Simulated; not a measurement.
## Phonons of P (Cmce, 4 atoms in the cell) against volume

Wanted: Grüneisen parameters and pressure coefficients of the modes of P (Cmce, 4 atoms in the cell).

Program: an electronic-structure code. Level of theory: DFT PBE+D3(BJ), scalar-relativistic, plane waves, PAW; PAW set soft_1. Results are calculated unless marked as measured.

Experimental background.

For P, orthorhombic black phosphorus (A17) (bulk, earlier literature), “Surface Structure Determination of Black Phosphorus Using Photoelectron Diffraction” (2015, arxiv:1511.02668) quotes earlier work: lattice constant a (bulk a) 3.313 Å [literature value (Cartz et al.) used as starting model]; lattice constant b (bulk b (stacking direction)) 10.473 Å [literature value (Cartz et al.) used as starting model]; lattice constant c (bulk c) 4.374 Å [literature value (Cartz et al.) used as starting model].

For P, orthorhombic black phosphorus (bulk crystal grown by vapour transport with SnI4/Sn mineralizer), “Revisiting the Growth of Black Phosphorus in Sn-I Assisted Reactions” (2019, pmc:6362402) gives, by Raman spectroscopy, 532 nm laser: Raman mode (A_g^1) about 361 cm⁻¹; Raman mode (A_g^2) about 466 cm⁻¹.

## 1. The structure

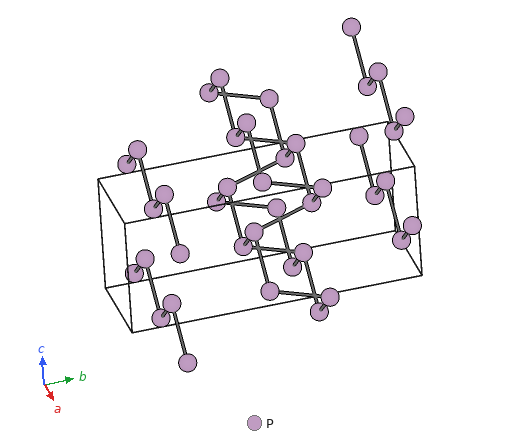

Start, viewed from a free direction; phosphorus pink. 2×1×2 cells are drawn. This picture shows the conventional cell, with its axes. Some periodic images of atoms are drawn too.

## 2. Relaxation

The cell and atoms are relaxed, since residual forces and stress would shift the frequencies.

File input.yaml:

```yaml
crystal:
  lattice:
    - [1.6582, -5.242, 0.0]
    - [1.6582, 5.242, 0.0]
    - [0.0, 0.0, 4.3793]
  atoms:
    - { symbol: P, position: [0.89838, 0.10162, 0.08068] }
    - { symbol: P, position: [0.60162, 0.39838, 0.58068] }
    - { symbol: P, position: [0.10162, 0.89838, 0.91932] }
    - { symbol: P, position: [0.39838, 0.60162, 0.41932] }
kpoints:
  mp_grid: { grid: [12, 12, 8] }
hamiltonian:
  xc: pbe
  dispersion: d3bj
  pseudopotentials: { kind: paw, paw: { folder: soft_1 } }
scf:
  occupations: { method: gaussian, width: 0.01 }
output:
  forces: true
  stress: true
  eigenvalues: true
  write_density: true
  write_potential: true
  elf: true
  volumetric_format: npy
relax:
  adjacent_minimum: "off"
  f_tol: 0.005
  max_steps: 80
  cell: { stress_tol: 0.05 }
```

On the command line:

```console
$ dft run input.yaml --threads 4 --pin off --max-ram 16384MiB --backend cpu --events-out ev --progress --plain --runs-dir out
```

Numbers of over 12 decimals in the logs are rounded to 6 here.

The program printed:

```text
Engine: dft, x86_64-unknown-linux-gnu
Pseudopotentials: kind: paw
Pseudopotential: P, paw, valence charge 5, recommended cutoff 420 eV (normal), soft_1/P.paw
Functional definition: PBE
  parameter kappa = 0.804
  parameter beta = 0.066725
  exchange = pbe_x(kappa = kappa, mu = beta*pi^2/3)
  correlation = pbe_c(beta = beta)
Crystal: 4 atoms, lattice volume = 76.132 Å³
Basis set: ecut = 420 eV, 1491 PW (Γ), exchange–correlation on 80×80×60 points (8 copies of the dense FFT grid, shifted against one another)
Bands: 14, of which v1, the nominal top of the filled ones, is band 10 counted from 1 (9 counted from 0)
Symmetry: 8 space group operations
Space group: Cmce (ITA 64), of the structure as read, at distance tolerance 4.2e-5 Å
k-points: 215 of 1152
Non-local potential: P, projectors of the file, l = 0: 2, l = 1: 2, l = 2: 1
PAW form: soft (Blöchl's): semilocal exchange-correlation on the pseudo side does not see the compensation charge
PAW one-centre angular grid: P, 110 points (default); XC on 64 Gauss nodes
Initial density: superposition of atomic densities (chi_scale 0.1, normalization cell)
Initial wavefunctions: pseudopotential atomic-orbital guess
Functional: x = pbe(κ = 0.804, μ = 0.219515), c = pbe(β = 0.066725)
SCF iter   1: F=—  HF=-3024.280219 eV  |F-HF|=—  |Δ(HF+E_count)|=         —  Δρ=3.92e-2  dr2=7.70e-1  ethr=3.10e-3  ⟨swp⟩=8.0  Hψ=24053  notcnv=0
preconditioner: auto → none  [insulator: Δε(μ)=0.075 eV  Ē_g=8.990 eV  σ=0.010 eV  W_gap=1.00  n_scr=12 (ndim 8)  ℏωp=19.0 eV  f_vac=0.000  D(μ)=0.00/eV (n_scr^D=0)  ε∞_Penn≈5.5]
SCF iter   2: F=—  HF=-3024.148451 eV  |F-HF|=—  |Δ(HF+E_count)|=   1.32e-1  Δρ=1.84e-2  dr2=1.53e-1  ethr=3.10e-3  ⟨swp⟩=1.0  Hψ=4734  notcnv=0
SCF iter   3: F=—  HF=-3024.121454 eV  |F-HF|=—  |Δ(HF+E_count)|=   2.70e-2  Δρ=9.58e-4  dr2=5.98e-4  ethr=7.66e-4  ⟨swp⟩=2.3  Hψ=4191  notcnv=0  defer=1
SCF iter   4: F=—  HF=-3024.121979 eV  |F-HF|=—  |Δ(HF+E_count)|=   5.25e-4  Δρ=4.06e-4  dr2=2.51e-4  ethr=2.99e-6  ⟨swp⟩=3.1  Hψ=7954  notcnv=0
SCF iter   5: F=—  HF=-3024.121920 eV  |F-HF|=—  |Δ(HF+E_count)|=   5.92e-5  Δρ=1.69e-4  dr2=1.58e-5  ethr=1.25e-6  ⟨swp⟩=2.0  Hψ=4489  notcnv=0
SCF iter   6: F=—  HF=-3024.121890 eV  |F-HF|=—  |Δ(HF+E_count)|=   3.06e-5  Δρ=3.59e-5  dr2=1.47e-6  ethr=7.92e-8  ⟨swp⟩=2.6  Hψ=5565  notcnv=0
SCF iter   7: F=—  HF=-3024.121890 eV  |F-HF|=—  |Δ(HF+E_count)|=   1.53e-7  Δρ=9.80e-6  dr2=1.23e-7  ethr=7.37e-9  ⟨swp⟩=2.6  Hψ=4716  notcnv=0
SCF iter   8: F=-3024.121890 eV  HF=-3024.121890 eV  |F-HF|=1.94e-9  |Δ(HF+E_count)|=   1.67e-8  Δρ=1.82e-6  dr2=1.49e-9  ethr=5.00e-10  ⟨swp⟩=12.1  Hψ=25761  notcnv=0
SCF 1 converged in 8 iterations: F = -3024.121890 eV  dr2 = 1.49e-9
  greatest PAW one-centre occupation: 0.808 electrons in one spin orbital (limit 2), on the P atom at site 2 (counted from 0), in its partial waves of l = 0
relax step   1: F+E_penalty+E_count = -3024.12188968 eV  Δ(F+E_penalty+E_count) = +0.000e0 eV  max|allowed force component| = 1.147e-1 eV/Å  Δτ_max = 0.0000 Å  P = -1.113 GPa  Ω = 76.132 Å³  (8 SCF iters, dr2 threshold 1.00e-7 eV, accepted)
Crystal: 4 atoms, lattice volume = 70.480 Å³
Basis set: ecut = 420 eV, 1363 PW (Γ), exchange–correlation on 80×80×60 points (8 copies of the dense FFT grid, shifted against one another)
Initial density: handed on by an earlier stage of this run
Initial wavefunctions: those handed on with the density
iter 1 solved again at ethr=6.86e-5 eV; its pass at ethr=3.10e-3 eV (dr2=1.37e-2 eV) is discarded
SCF iter   1: F=—  HF=-3024.148619 eV  |F-HF|=—  |Δ(HF+E_count)|=         —  Δρ=5.70e-3  dr2=1.48e-2  ethr=6.86e-5  ⟨swp⟩=2.1  Hψ=27641  notcnv=0
preconditioner: auto → none  [insulator: Δε(μ)=0.011 eV  Ē_g=9.048 eV  σ=0.010 eV  W_gap=0.58  n_scr=12 (ndim 8)  ℏωp=19.8 eV  f_vac=0.000  D(μ)=0.56/eV (n_scr^D=0)  ε∞_Penn≈5.8]
SCF iter   2: F=—  HF=-3024.145869 eV  |F-HF|=—  |Δ(HF+E_count)|=   2.75e-3  Δρ=2.59e-3  dr2=2.29e-3  ethr=6.86e-5  ⟨swp⟩=3.0  Hψ=5808  notcnv=0
SCF iter   3: F=—  HF=-3024.145915 eV  |F-HF|=—  |Δ(HF+E_count)|=   4.56e-5  Δρ=5.12e-4  dr2=9.78e-5  ethr=1.15e-5  ⟨swp⟩=3.0  Hψ=5227  notcnv=0
SCF iter   4: F=—  HF=-3024.145942 eV  |F-HF|=—  |Δ(HF+E_count)|=   2.75e-5  Δρ=7.94e-5  dr2=7.13e-6  ethr=4.89e-7  ⟨swp⟩=2.8  Hψ=5356  notcnv=0
SCF iter   5: F=—  HF=-3024.145943 eV  |F-HF|=—  |Δ(HF+E_count)|=   2.34e-7  Δρ=4.69e-5  dr2=4.16e-6  ethr=3.57e-8  ⟨swp⟩=2.9  Hψ=6043  notcnv=0
SCF iter   6: F=-3024.145941 eV  HF=-3024.145942 eV  |F-HF|=1.73e-7  |Δ(HF+E_count)|=   1.02e-6  Δρ=1.25e-5  dr2=2.38e-7  ethr=2.00e-9  ⟨swp⟩=11.3  Hψ=28569  notcnv=0
SCF 2 converged in 6 iterations: F = -3024.145941 eV  dr2 = 2.38e-7
  Residual-converged pass: ⟨swp⟩=1.0  Hψ=3878  notcnv=0  max |occ|·‖R‖ = 7.1e-9 eV (tolerance 1.0e-8 eV)  dr2=2.38e-7  dr2_onsite=1.01e-9  max |Δocc| = 8.1e-11
  greatest PAW one-centre occupation: 0.809 electrons in one spin orbital (limit 2), on the P atom at site 3 (counted from 0), in its partial waves of l = 0
relax step   2: F+E_penalty+E_count = -3024.14594148 eV  Δ(F+E_penalty+E_count) = -2.405e-2 eV  max|allowed force component| = 6.637e-2 eV/Å  Δτ_max = 0.0622 Å  P = +0.642 GPa  Ω = 70.480 Å³  energy of the carried Pulay correction = +2.366e-4 eV  (6 SCF iters, dr2 threshold 4.00e-7 eV, accepted)
Crystal: 4 atoms, lattice volume = 71.183 Å³
Basis set: ecut = 420 eV, 1387 PW (Γ), exchange–correlation on 80×80×60 points (8 copies of the dense FFT grid, shifted against one another)
iter 1 solved again at ethr=7.99e-6 eV; its pass at ethr=3.10e-3 eV (dr2=1.60e-3 eV) is discarded
SCF iter   1: F=—  HF=-3024.155975 eV  |F-HF|=—  |Δ(HF+E_count)|=         —  Δρ=1.42e-3  dr2=1.63e-3  ethr=7.99e-6  ⟨swp⟩=3.0  Hψ=26929  notcnv=0
preconditioner: auto → none  [insulator: Δε(μ)=0.020 eV  Ē_g=9.032 eV  σ=0.010 eV  W_gap=0.53  n_scr=12 (ndim 8)  ℏωp=19.7 eV  f_vac=0.000  D(μ)=0.47/eV (n_scr^D=0)  ε∞_Penn≈5.7]
SCF iter   2: F=—  HF=-3024.155561 eV  |F-HF|=—  |Δ(HF+E_count)|=   4.13e-4  Δρ=5.62e-4  dr2=1.37e-4  ethr=7.99e-6  ⟨swp⟩=2.5  Hψ=5629  notcnv=0
SCF iter   3: F=—  HF=-3024.155582 eV  |F-HF|=—  |Δ(HF+E_count)|=   2.00e-5  Δρ=2.45e-4  dr2=3.77e-5  ethr=6.83e-7  ⟨swp⟩=2.1  Hψ=4497  notcnv=0
SCF iter   4: F=—  HF=-3024.155583 eV  |F-HF|=—  |Δ(HF+E_count)|=   9.64e-7  Δρ=9.17e-5  dr2=5.84e-6  ethr=1.89e-7  ⟨swp⟩=2.0  Hψ=4510  notcnv=0
iter 5 did not close the SCF: its close was put off for the readings that it lacked (scf_convergence_deferred on its scf_iter line)
SCF iter   5: F=-3024.155583 eV  HF=-3024.155583 eV  |F-HF|=2.54e-8  |Δ(HF+E_count)|=   2.84e-7  Δρ=1.49e-5  dr2=1.03e-7  ethr=2.92e-8  ⟨swp⟩=2.2  Hψ=4518  notcnv=0
SCF iter   6: F=-3024.155583 eV  HF=-3024.155583 eV  |F-HF|=1.19e-10  |Δ(HF+E_count)|=   5.49e-8  Δρ=1.93e-6  dr2=2.07e-9  ethr=5.15e-10  ⟨swp⟩=9.1  Hψ=25896  notcnv=0
SCF 3 converged in 6 iterations: F = -3024.155583 eV  dr2 = 2.07e-9
relax step   3: F+E_penalty+E_count = -3024.15558285 eV  Δ(F+E_penalty+E_count) = -9.641e-3 eV  max|allowed force component| = 3.630e-2 eV/Å  Δτ_max = 0.0095 Å  P = +0.174 GPa  Ω = 71.183 Å³  energy of the carried Pulay correction = +2.062e-4 eV  (6 SCF iters, dr2 threshold 4.00e-7 eV, accepted)
[...]
relax step   4: F+E_penalty+E_count = -3024.15745910 eV  Δ(F+E_penalty+E_count) = -1.876e-3 eV  max|allowed force component| = 4.667e-2 eV/Å  Δτ_max = 0.0057 Å  P = +0.119 GPa  Ω = 70.841 Å³  energy of the carried Pulay correction = +2.210e-4 eV  (6 SCF iters, dr2 threshold 4.00e-7 eV, accepted)
[...]
relax step   5: F+E_penalty+E_count = -3024.15756006 eV  Δ(F+E_penalty+E_count) = -1.010e-4 eV  max|allowed force component| = 5.505e-2 eV/Å  Δτ_max = 0.0089 Å  P = -0.313 GPa  Ω = 70.640 Å³  energy of the carried Pulay correction = +2.297e-4 eV  (6 SCF iters, dr2 threshold 1.36e-7 eV, accepted)
[...]
relax step   6: F+E_penalty+E_count = -3024.15808392 eV  Δ(F+E_penalty+E_count) = -5.239e-4 eV  max|allowed force component| = 7.617e-3 eV/Å  Δτ_max = 0.0017 Å  P = +0.033 GPa  Ω = 70.433 Å³  energy of the carried Pulay correction = +2.387e-4 eV  (6 SCF iters, dr2 threshold 4.00e-7 eV, accepted)
[...]
relax step   7: F+E_penalty+E_count = -3024.15809306 eV  Δ(F+E_penalty+E_count) = -9.133e-6 eV  max|allowed force component| = 1.043e-3 eV/Å  Δτ_max = 0.0004 Å  P = +0.012 GPa  Ω = 70.442 Å³  energy of the carried Pulay correction = +2.383e-4 eV  (6 SCF iters, accepted)
Basis set: ecut = 420 eV, 1373 PW (Γ), exchange–correlation on 72×72×60 points (8 copies of the dense FFT grid, shifted against one another)
Initial wavefunctions: pseudopotential atomic-orbital guess (no wavefunctions were taken with the density)
iter 1 solved again at ethr=7.60e-7 eV; its pass at ethr=3.10e-3 eV (dr2=1.52e-4 eV) is discarded
SCF iter   1: F=—  HF=-3024.157963 eV  |F-HF|=—  |Δ(HF+E_count)|=         —  Δρ=1.13e-5  dr2=1.40e-8  ethr=7.60e-7  ⟨swp⟩=3.6  Hψ=34815  notcnv=0
eigensolver tolerance schedule: the retry pair's looser diagonalisation over-reported the residual by 10845.97 of it (diagonalisation noise at an unbounded share of the residual, at the tolerance the schedule requests for it); recorded, not acted on — ethr = c·dr2/N_el stays at c = 1.0e-1
preconditioner: auto → none  [insulator: Δε(μ)=0.039 eV  Ē_g=9.041 eV  σ=0.010 eV  W_gap=0.99  n_scr=12 (ndim 8)  ℏωp=19.8 eV  f_vac=0.000  D(μ)=0.01/eV (n_scr^D=0)  ε∞_Penn≈5.8]
SCF iter   2: F=—  HF=-3024.157945 eV  |F-HF|=—  |Δ(HF+E_count)|=   1.80e-5  Δρ=6.04e-6  dr2=7.33e-9  ethr=7.01e-11  ⟨swp⟩=4.4  Hψ=8553  notcnv=0
SCF iter   3: F=—  HF=-3024.157945 eV  |F-HF|=—  |Δ(HF+E_count)|=   1.92e-8  Δρ=3.47e-6  dr2=1.12e-9  ethr=3.67e-11  ⟨swp⟩=2.0  Hψ=4469  notcnv=0
SCF iter   4: F=—  HF=-3024.157945 eV  |F-HF|=—  |Δ(HF+E_count)|=   9.81e-9  Δρ=1.21e-6  dr2=1.70e-10  ethr=5.60e-12  ⟨swp⟩=2.1  Hψ=4954  notcnv=0
iter 5 did not close the SCF: its close was put off for the readings that it lacked (scf_convergence_deferred on its scf_iter line)
SCF iter   5: F=-3024.157945 eV  HF=-3024.157945 eV  |F-HF|=1.46e-11  |Δ(HF+E_count)|=   1.36e-9  Δρ=2.78e-7  dr2=3.80e-11  ethr=1.00e-12  ⟨swp⟩=2.0  Hψ=5180  notcnv=0
SCF iter   6: F=-3024.157945 eV  HF=-3024.157945 eV  |F-HF|=4.09e-12  |Δ(HF+E_count)|=  2.91e-11  Δρ=1.07e-7  dr2=6.92e-12  ethr=1.00e-12  ⟨swp⟩=6.6  Hψ=18128  notcnv=0
SCF 8 converged in 6 iterations: F = -3024.157945 eV  dr2 = 6.92e-12
relax step   8: F+E_penalty+E_count = -3024.15794523 eV  Δ(F+E_penalty+E_count) = +1.478e-4 eV  max|allowed force component| = 1.049e-3 eV/Å  Δτ_max = 0.0000 Å  P = +0.009 GPa  Ω = 70.442 Å³  stress off target by 2.33e-2 GPa  SCF on the basis re-selected at this cell (its energy is not comparable with the rows above)  (6 SCF iters)
basis re-selected at this cell: Δ(F+E_penalty+E_count) = +1.478e-4 eV, ΔP = -0.002 GPa vs the last step (what re-selecting the basis moved, of the pressure what is left beyond the Pulay correction that the steps carried, after the strain that the cell walked since its last selection, with what the two solves' SCF thresholds leave and, on support functions, any second-order correction that the steps lacked; it is no measure of the basis error at this ecutwfc). The dense FFT grid was sized anew with the basis: this SCF ran on 36×36×30 points, the steps before it on 40×40×30, so part of this shift can come from that change (see relax.cell in the input reference). [rest of the remark cut]
SCF converged after 6 iterations
Free energy (F): -3024.157945 eV
Harris-Foulkes:  -3024.157945 eV  (|F-HF|=4.09e-12)
Internal energy: -3024.157945 eV  (E = F + TS)
E sigma→0 (E₀):  -3024.157945 eV
Entropy (-TS):   -0.000001 eV (-0.000 meV/atom)
Fermi energy:    8.562341 eV
--- Per-component energies (eV) ---
  E_band       = 35.160223
  E_kinetic    = 275.126511
  E_local      = -210.907054  (includes V_loc(G=0)·N_el)
  E_nonlocal   = 130.343276
  E_hartree    = 57.751033
  E_xc         = -291.544863
  E_vxc        = -244.124041  (∫ρ·V_xc dr)
  E_paw        = -2232.606365  (= ΣΔE_a)
  E_vpaw       = -30.780551  (= ΣTr[D̂ρ^β])
  E_aug_tail   = -0.000001  (compensation charges beyond the density's cutoff)
  E_ewald      = -750.725734
  E_disp       = -1.594746  (pairwise vdW)
  E_smearing   = -0.000001  (= −TS)
  E_closure    = -0.000000  (closes the sum)
  Σ components = -3024.157945   (vs F -3024.157945, Δ=0.00e0)
--- Forces (eV/Å), atoms counted from 1 ---
  atom   1  P     -0.00000000     0.00104906     0.00021867
  atom   2  P     -0.00000000    -0.00104906     0.00021867
  atom   3  P      0.00000000    -0.00104906    -0.00021867
  atom   4  P      0.00000000     0.00104906    -0.00021867
  max |Σ_I F_I| component: 0.00e0 eV/Å
--- Stress (GPa, compression-positive) ---
        0.023348      -0.000000      -0.000000
       -0.000000      -0.011130      -0.000000
       -0.000000      -0.000000       0.015328
  P = ⅓ Tr σ = 0.0092 GPa (0.092 kbar)
--- Band table (eV; the first three rows and the last of 215) ---
  k-point 0: bands = [... 6 lower, 4.4441, 5.6642, 5.8597, 7.1769, 9.5717, 9.7659, 10.4175, 11.9902]
  k-point 1: bands = [... 6 lower, 4.5232, 5.8659, 6.5729, 6.6006, 9.6551, 10.3437, 10.4266, 11.6086]
  k-point 2: bands = [... 6 lower, 4.8148, 5.7658, 5.8486, 7.7832, 9.9913, 10.0110, 10.9670, 11.5068]
  k-point 214: bands = [... 6 lower, 6.1210, 6.1210, 7.2994, 7.2994, 9.8494, 9.8494, 11.2685, 11.2685]
--- Relaxed structure (7 steps of the walk, 7 accepted, 1 SCFs on fresh bases) ---
  F+E_penalty+E_count = -3024.15794523 eV   max|allowed force component| = 1.049e-3 eV/Å   (the final SCF, on the basis selected at the relaxed cell)
  cell:  # Å, volume = 70.4417 Å³
    - [1.661130, -5.097898, 2.2627075106790378e-17]
    - [1.661130, 5.097898, -2.2627075106790378e-17]
    - [0, -1.890323350155801e-17, 4.159156]
  atoms:
    - { symbol: P, position: [0.893557, 0.106443, 0.071642] }
    - { symbol: P, position: [0.606443, 0.393557, 0.571642] }
    - { symbol: P, position: [0.106443, 0.893557, 0.928358] }
    - { symbol: P, position: [0.393557, 0.606443, 0.428358] }
```

Run time: 16 s. Hardware: 4 threads of Intel Xeon 6975P-C (Granite Rapids), shared host; peak memory 0.6 GiB.

The steps of the relaxation:

```tsv
step	energy less that of the first step (eV)	largest force component (eV/Å)	pressure (GPa)	volume (Å³)
1	0.0000	0.1147	-1.11	76.13
2	-0.0241	0.0664	0.64	70.48
3	-0.0337	0.0363	0.17	71.18
4	-0.0356	0.0467	0.12	70.84
5	-0.0357	0.0550	-0.31	70.64
6	-0.0362	0.0076	0.03	70.43
7	-0.0362	0.0010	0.01	70.44
8*	-0.0361	0.0010	0.01	70.44
```

Relaxation steps marked * repeat the geometry before them on a plane-wave basis chosen anew for their cell, so energy and pressure can jump there.

The run keeps the 8 symmetry operations that it works with, so distortions that break them were not tested.

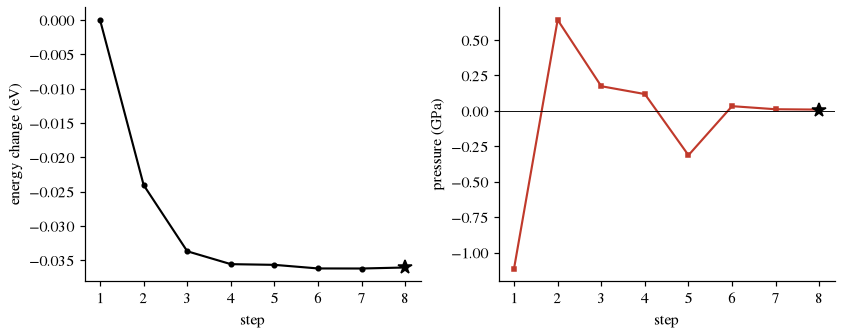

Energy and pressure along the relaxation. Stars mark steps on a basis chosen anew.

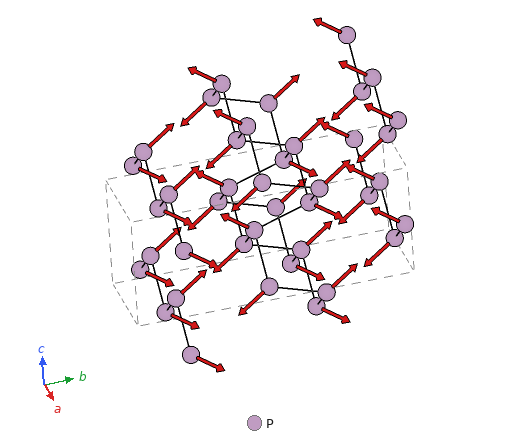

Displacements in the relaxation, exaggerated, measured against the changing cell; the longest in the cell stands for 0.06 Å. 2×1×2 conventional cells are drawn. Some periodic images of atoms are drawn too.

```tsv
conventional cell, symmetrised	before	after	change
a (Å)	3.316	3.322	+0.2 %
b (Å)	10.484	10.196	-2.7 %
c (Å)	4.379	4.159	-5.0 %
volume (Å³/atom)	19.03	17.61	-7.5 %
```

The atoms that moved most (Å, as changes of fractional coordinates times the final cell):

```tsv
atom	dx	dy	dz	length
P4	0.000	0.049	0.038	0.062
P1	0.000	0.049	-0.038	0.062
P2	0.000	-0.049	-0.038	0.062
P3	0.000	-0.049	0.038	0.062
```

Final coordinates:

```xyz
4
Lattice="1.6611 -5.0979 0.0000 1.6611 5.0979 0.0000 0.0000 0.0000 4.1592" Properties=species:S:1:pos:R:3 pbc="T T T"
P     1.6611   -4.0126    0.2980
P     1.6611   -1.0853    2.3775
P     1.6611    4.0126    3.8612
P     1.6611    1.0853    1.7816
```

Numbers from this step:

```
pressure          : 0.009182 GPa
volume per atom   : 17.61 Å³
gap on the k-mesh : 0 eV
```

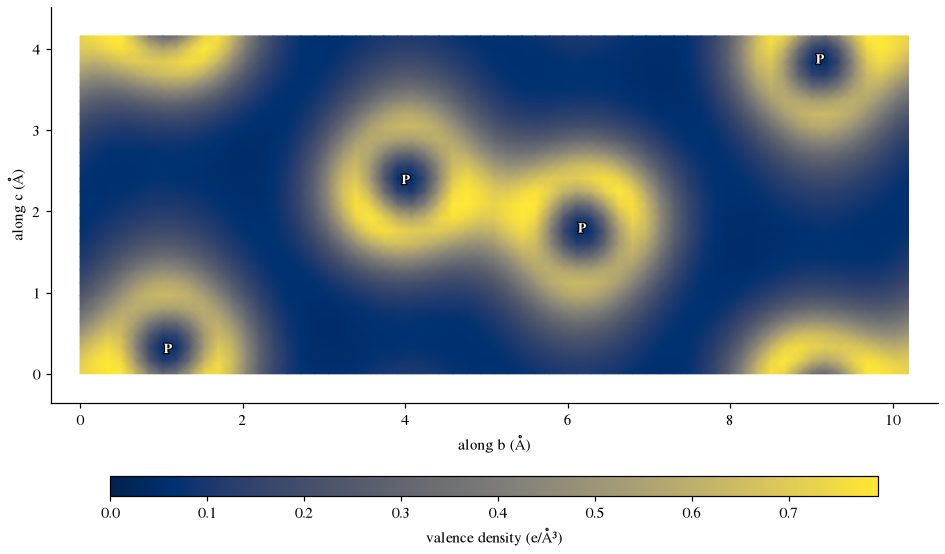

Valence density in the bc plane of the conventional cell at fractional x = 0.000, with atoms of P within 0.2 Å of it. It is the smooth field of the valence electrons, not physical close to the nuclei.

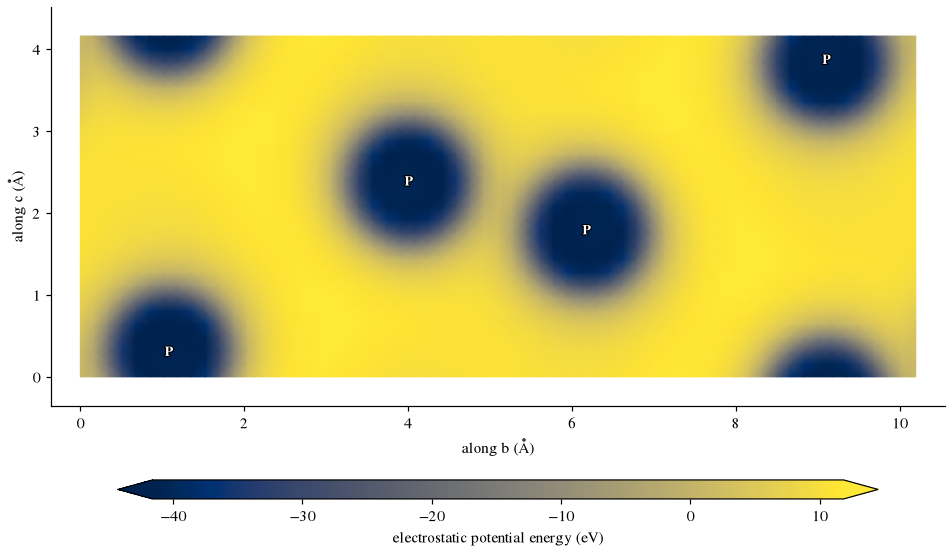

Electrostatic potential energy in the bc plane of the conventional cell at fractional x = 0.000, with atoms of P within 0.2 Å of it. With pseudopotentials it is smooth inside the atoms' cores, unlike the true potential.

(Part 1 of 3 ends here.)

[Logs are printed without paths, hosts, clocks, repeated set-up lines and the standing remarks that a program may print on its own settings, such as how far it seeks lower states.]

[Hosts, paths, dates, database ids (printed as entryN), source tags and the programs' standing remarks are cut or masked in the printed files.]
